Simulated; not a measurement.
# How the atoms sit in ZrO₂

ZrO₂, orthorhombic, space group Pca2₁ (No. 29); a = 5.257 Å, b = 5.050 Å and c = 5.071 Å. Cell and atoms were relaxed with PBEsol.

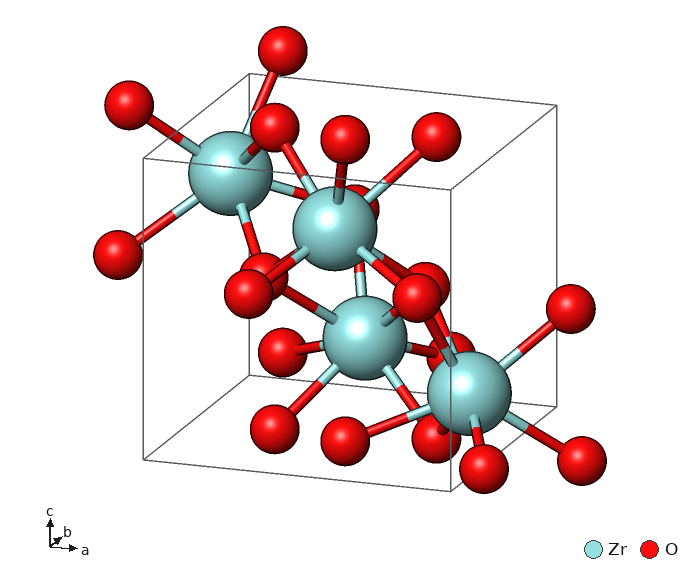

The frame is the conventional cell. Atoms beyond the cell are drawn where they complete the neighbours of those inside.

Around each Zr lie seven O, 2.03–2.25 Å away. The bonds link all atoms into one three-dimensional net.

With 4 formula units in a cell of 134.6 Å³ the density is 6.08 g/cm³. This is not the usual form of ZrO₂, which has the space group P2₁/c.

Run time: 29 s on 4 threads of Intel Xeon Platinum 8375C at 2.90GHz (Ice Lake), shared host (cell relaxation, PBEsol, ZrO2, 12 atoms, k-mesh 5×5×5, cutoff 420 eV).
